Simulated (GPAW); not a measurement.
# Optical spectrum of NaH, level by level, part 2 of 2

Settings are changed, step by step, from a base run on NaH.

GPAW 26.7.0; DFT, revPBE, plane-wave PAW (GPAW data sets), scalar-relativistic, RPA, optical limit.

So far, electronic dielectric constant ε∞, mean over x, y and z (by symmetry where fewer were run): step 4 (dielectric function, RPA) 2.70.

## (8) Scissors of 1 eV

The gap is opened by hand; the transitions move up and the static response falls.

Input file df.py:

```python
from gpaw.response.df import DielectricFunction

df = DielectricFunction('full.gpw', frequencies={'type': 'nonlinear', 'domega0': 0.03, 'omega2': 8},
                        ecut=30,
                        eta=0.1,
                        nbands=21,
                        eshift=1,
                        txt='df.txt')
for direction in ['x']:
    df.get_dielectric_function(xc='RPA', direction=direction, filename=f'df_{direction}.csv')
```

Run with:

```bash
$ OMP_NUM_THREADS=1 python df.py
```

Numbers of over 12 decimals in the logs are rounded to 6 here.

Output:

```text
Using integrator: PointIntegrator
NonLinearFrequencyDescriptor(from 0.000 to 66.562 eV, 500 points)
Nonperiodic BCs:  [False False False]
Using integrator: PointIntegrator
NonLinearFrequencyDescriptor(from 0.000 to 66.562 eV, 500 points)
Nonperiodic BCs:  [False False False]

Calculating chi0 body with:
    Ground state adapter containing:
    Number of spins: 1
    Number of kpoints: 1728
    Number of irreducible kpoints: 72
    Number of completely occupied states: 4
    Number of partially occupied states: 4

    Linear response parametrization:
    q_c: [0.0, 0.0, 0.0]
[...]
Calculating chi0 optical extensions with:
    Ground state adapter containing:
    Number of spins: 1
    Number of kpoints: 1728
    Number of irreducible kpoints: 72
    Number of completely occupied states: 4
    Number of partially occupied states: 4

    Linear response parametrization:
    Number of frequency points: 500
    Planewave cutoff: 30.0
    Number of bands: 21
    Number of planewaves: 15
    Broadening (eta): 0.1
Integrating chi0 head and wings.

Symmetries of q_c:
    Direct symmetries (Uq -> q): 48
    Indirect symmetries (TUq -> q): 0
In total 48 allowed symmetries.

72 groups of equivalent kpoints. 95.833333% reduction.

Integral kind: spectral function wings
```

Elapsed: 4.5 s, on 1 thread of Intel Xeon Platinum 8488C (Sapphire Rapids), shared host; peak memory 0.18 GiB.

Read-outs, printed or worked out from the files:

```
electronic dielectric constant ε∞, mean over x, y and z (by symmetry where fewer were run) : 2.486
main peak of Im epsilon, first axis                                                        : 6.715 eV
centre of weight of the strongest loss peak in the window                                  : 11.97 eV
```

The Im ε has structure finer than the step of the table below, so its rows give means over 1 eV, whole bins alone (the curve runs from 0 to 29.9 eV). Peaks (eV: height): base run 5.7: 8.76, 6.8: 4.21, 7.7: 2.49; scissors of 1 eV 6.7: 8.77, 7.8: 4.18, 8.7: 2.53.

The runs together. Im ε against photon energy; means over each step:

```tsv
photon energy (eV)	base run	scissors of 1 eV
1	0.00942	0.00578
2	0.0231	0.0133
3	0.0525	0.0259
4	0.182	0.0547
5	3.39	0.184
6	5.59	3.40
7	2.48	5.63
8	1.47	2.50
9	0.895	1.49
10	0.634	0.907
11	0.549	0.643
12	0.449	0.557
13	0.338	0.457
14	0.283	0.344
15	0.235	0.288
16	0.159	0.239
17	0.135	0.163
18	0.102	0.138
19	0.0722	0.104
20	0.0736	0.0740
21	0.112	0.0752
22	0.126	0.114
23	0.0950	0.129
24	0.0903	0.0968
25	0.0636	0.0918
26	0.0794	0.0651
27	0.119	0.0802
28	0.117	0.119
29	0.0901	0.117
```

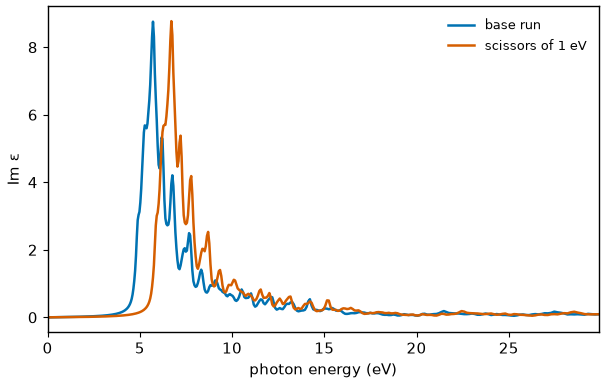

Im ε, plotted against photon energy.

ε∞ goes from 2.70 to 2.49, the main peak goes from 5.72 to 6.71 eV and the centre of weight of the strongest loss peak goes from 10.7 to 12.0 eV, at about the same cost with the bands' step included (this step alone took 4.5 s, against 5 s).

## (9) Fewer bands

Transitions reach only as high as the empty bands summed, and the bands left out also lower the static response.

df.py: that of step 8 with these lines changed.

```diff
@@ -5,4 +5,3 @@
                         eta=0.1,
-                        nbands=21,
-                        eshift=1,
+                        nbands=9,
                         txt='df.txt')
```

Run with:

```bash
$ OMP_NUM_THREADS=1 python df.py
```

Output:

```text
Using integrator: PointIntegrator
NonLinearFrequencyDescriptor(from 0.000 to 40.525 eV, 437 points)
Nonperiodic BCs:  [False False False]
Using integrator: PointIntegrator
NonLinearFrequencyDescriptor(from 0.000 to 40.525 eV, 437 points)
Nonperiodic BCs:  [False False False]

Calculating chi0 body with:
    Ground state adapter containing:
    Number of spins: 1
    Number of kpoints: 1728
    Number of irreducible kpoints: 72
    Number of completely occupied states: 4
    Number of partially occupied states: 4

    Linear response parametrization:
    q_c: [0.0, 0.0, 0.0]
[...]
Calculating chi0 optical extensions with:
    Ground state adapter containing:
    Number of spins: 1
    Number of kpoints: 1728
    Number of irreducible kpoints: 72
    Number of completely occupied states: 4
    Number of partially occupied states: 4

    Linear response parametrization:
    Number of frequency points: 437
    Planewave cutoff: 30.0
    Number of bands: 9
    Number of planewaves: 15
    Broadening (eta): 0.1
Integrating chi0 head and wings.

Symmetries of q_c:
    Direct symmetries (Uq -> q): 48
    Indirect symmetries (TUq -> q): 0
In total 48 allowed symmetries.

72 groups of equivalent kpoints. 95.833333% reduction.

Integral kind: spectral function wings
```

Elapsed: 3.8 s, on 1 thread; peak memory 0.17 GiB.

This step gave:

* electronic dielectric constant ε∞, mean over x, y and z (by symmetry where fewer were run): 2.663
* main peak of Im epsilon, first axis: 5.722 eV

The runs together. The Im ε by photon energy; read off at these points:

```tsv
photon energy (eV)	base run	fewer bands
0.0	0	0
1.0	0.00926	0.00912
2.0	0.0226	0.0222
3.0	0.0503	0.0493
4.0	0.151	0.147
5.0	3.23	3.10
5.7	8.62	8.43
6.0	4.75	4.78
6.2	5.31	5.35
6.8	4.00	4.10
7.0	1.95	2.02
7.7	2.46	2.54
8.0	0.923	0.955
9.0	0.988	1.01
10.0	0.646	0.674
11.0	0.683	0.724
12.0	0.539	-
13.0	0.403	-
14.0	0.270	-
15.0	0.256	-
16.0	0.152	-
17.0	0.151	-
18.0	0.111	-
19.0	0.0554	-
20.0	0.0526	-
21.0	0.0984	-
22.0	0.119	-
23.0	0.112	-
24.0	0.0763	-
25.0	0.0626	-
26.0	0.0693	-
27.0	0.121	-
28.0	0.116	-
29.0	0.0821	-
```

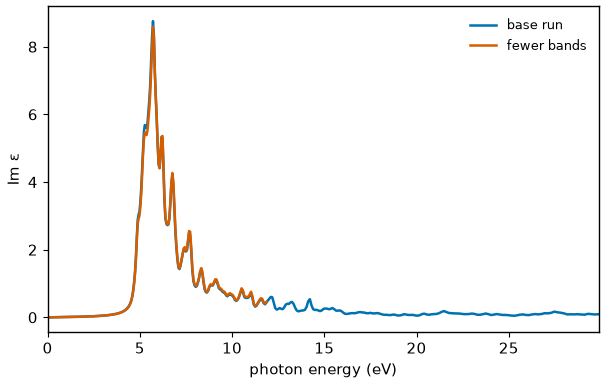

Im ε, plotted against photon energy.

ε∞ goes from 2.70 to 2.66 and the main peak stays at 5.72 eV, at about the same cost with the bands' step included (this step alone took 3.8 s, against 5 s).

## (10) The ladder

Missteps, static runs and runs along another axis are left out of this table.

Times include the step that made the bands; memory is that of the last step alone.

Times are for 1 thread of Intel Xeon Platinum 8488C (Sapphire Rapids), shared host. The series side by side:

```tsv
no.	run	electronic dielectric constant ε∞, mean over x, y and z (by symmetry where fewer were run)	main peak of Im epsilon, first axis (eV)	time	memory (GiB)
1	dielectric function, RPA	2.701	5.715	26 s	0.18
2	bootstrap kernel with scissors of 2 eV	2.952	6.484	26 s	0.17
3	local-field cutoff, 100 eV	2.691	5.716	27 s	0.25
4	scissors of 1 eV	2.486	6.715	26 s	0.18
5	fewer bands	2.663	5.722	25 s	0.17
```

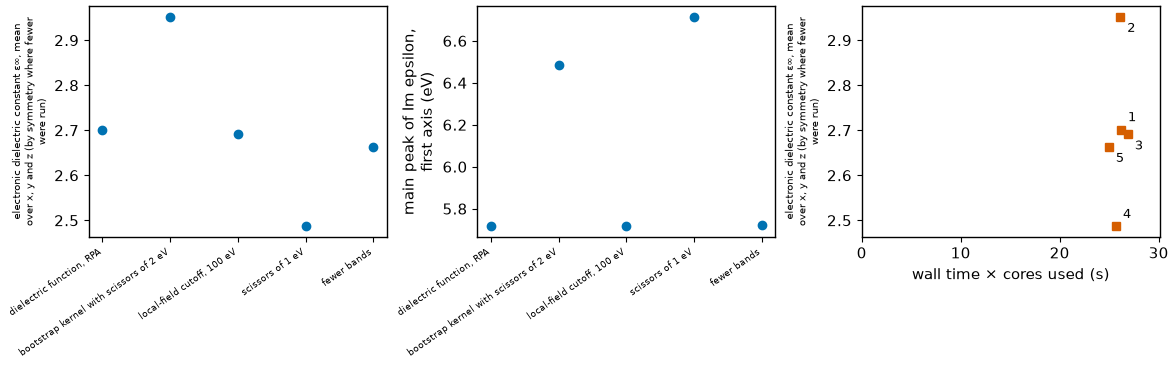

The series as plots; the last panel sets the first result against cost, with the runs numbered as in the table.

## (11) Results

```yaml
electronic_dielectric_constant_eps_infinity_mean_over_x_y_and_z_by_symmetry_where_fewer_were_run_rpa: 2.70
main_peak_of_im_epsilon_first_axis: 5.72 eV
centre_of_weight_of_the_strongest_loss_peak_in_the_window_first_axis: 10.7 eV
```

What this shows: ε∞, missteps apart, moves most in “bootstrap kernel with scissors of 2 eV” (+9 %), “scissors of 1 eV” (-8 %) and “fewer bands” (-1 %). It changes by under 1 % in “local-field cutoff, 100 eV”. On the mesh the gap is 3.90 eV and the least direct gap 4.72 eV, so on this mesh the band edges lie at different points. Across the runs of step 10 the electronic dielectric constant ε∞, mean over x, y and z (by symmetry where fewer were run) runs from 2.49 (scissors of 1 eV) to 2.95 (bootstrap kernel with scissors of 2 eV). In the base spectrum excitons and phonon-assisted transitions are missing; revPBE gaps are as a rule too small, which pulls the onset down and ε∞ up. Long-range and bootstrap kernels model the attraction of electron and hole only roughly. The sum runs over mesh points, so small or evenly spaced maxima can still be ripples of the mesh.

[Machine, clock and banner lines and Python warnings are left out of the logs.]

[Logs are printed without paths, hosts, clocks, repeated set-up lines and the standing remarks that a program may print on its own settings, such as how far it seeks lower states.]

[Hosts, paths, dates, database ids (printed as entryN), source tags and the programs' standing remarks are cut or masked in the printed files.]
